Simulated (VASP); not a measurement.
# Bands of ScF₃ along high-symmetry lines

ScF₃ in the cubic space group Pm3̄m, a = 3.958 Å. These bands were taken from an LDA calculation by VASP (6 × 6 × 6 k-points). Zero is the top of the valence band.

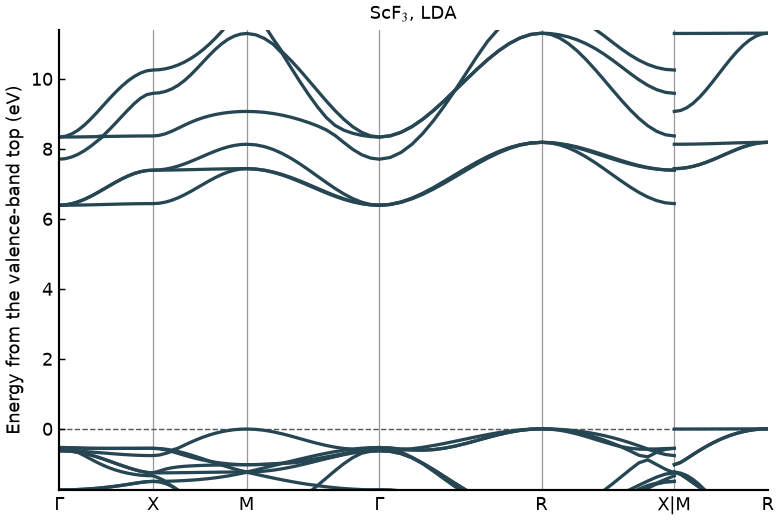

On the lines shown, the highest filled state is at R, the lowest empty one at Γ. That makes an indirect gap of 6.39 eV. Vertical transitions start at 6.92 eV, at Γ. Another maximum, at M, lies only 5 meV lower. LDA as a rule gives too small a gap, so the measured one is probably larger.

```
point  highest filled (eV)  lowest empty (eV)  difference (eV)
    Γ                −0.53               6.39             6.92
    X                −0.56               6.44             6.99
    M                −0.01               7.43             7.44
    R                 0.00               8.19             8.19
```

The run (VASP, SCF and bands, LDA, ScF3, 4 atoms, k-mesh 6×6×6, cutoff 520 eV) took 13 s on 4 MPI ranks of Intel Xeon 6975P-C (Granite Rapids), shared host.
